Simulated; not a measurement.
# ¹⁷O MAS NMR of CSO at two fields

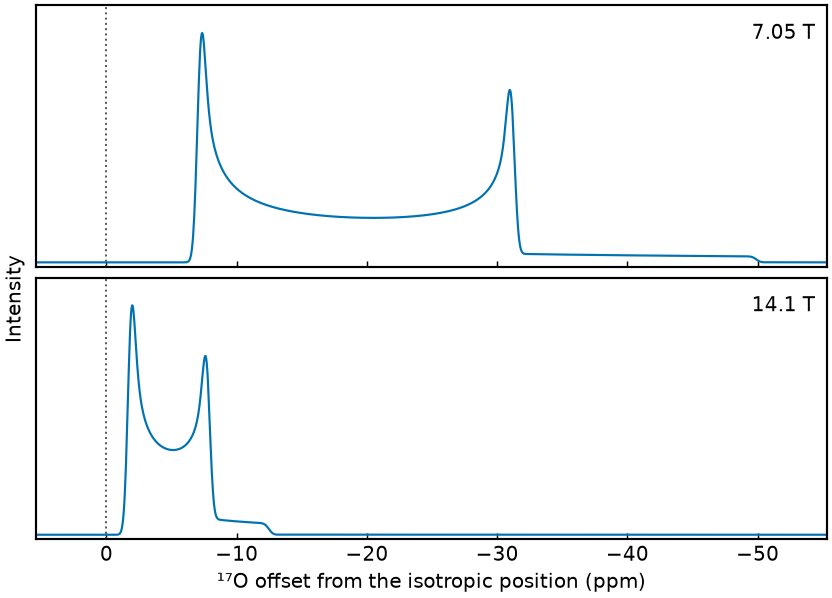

CSO, monoclinic, space group Cm (No. 8). The field gradients at the nuclei come from a PBEsol calculation by the program. ¹⁷O has spin 5/2. Drawn is its central transition under fast spinning, to second order in the quadrupolar coupling, with 0.60 ppm of broadening; dotted lines mark the isotropic shift.

| site | neighbours | atoms in the computed cell | C_Q (MHz) | η |
| --- | --- | --- | --- | --- |
| O | one C at 1.18 Å | 1 | 2.35 | 0.01 |

The steps and horns of the line aren't separate sites; they belong to crystallites turned differently against the field. The second-order effect pulls the line to the right of its isotropic position, the centre of gravity of O by 20.0 ppm at 7.05 T and by 5.0 ppm at 14.1 T. In ppm it falls with the square of the field, so the width shrinks by the same factor, 4.0. The run says nothing on whether this crystal structure is the stable one.

The run (SCF and fields at the nuclei, PBEsol, CSO, 3 atoms, k-mesh 4×4×4, cutoff 420 eV) took 0.47 s on 4 threads of AMD EPYC 9R45 (Zen 5), shared host.
